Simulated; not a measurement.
# Vibrational spectrum of crystalline Ge

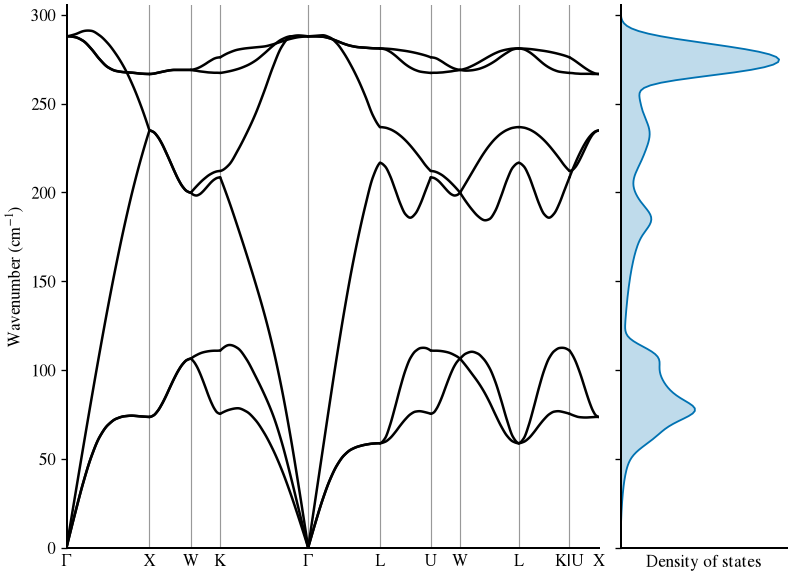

Germanium (Ge) in the cubic space group Fd3̄m; a = 5.621 Å. The phonons were computed with LDA from displaced atoms in supercells that cover a 6 × 6 × 6 mesh of wavevectors (a plane-wave cutoff of 420 eV and 12 × 12 × 12 k-points for the unit cell), at the computed lattice constants. The density of states is smoothed a little.

Six branches are drawn, three for each of the two atoms of the primitive cell. On the lines shown the spectrum ends at 291 cm⁻¹, between Γ and X, about 30 % of the way from Γ. Half of the modes lie below 212 cm⁻¹, and the density of states is highest near 275 cm⁻¹. Along Γ–X, for example, the two lowest branches coincide: they are the transverse acoustic pair, which reaches 73.6 cm⁻¹ at X. The slopes of the acoustic branches next to Γ give speeds of sound towards X of 3.2 km/s for the two transverse waves and 4.8 km/s for the longitudinal one.

Run time: 6.3 min on 1 × NVIDIA GB200 with 18 threads of Arm Neoverse V2, shared host (finite-displacement phonons and thermal conductivity, LDA, Ge, 2 atoms in the unit cell, k-mesh 12×12×12, cutoff 420 eV, q-mesh 6×6×6, third-order supercell 3×3×3, dense mesh 19×19×19).
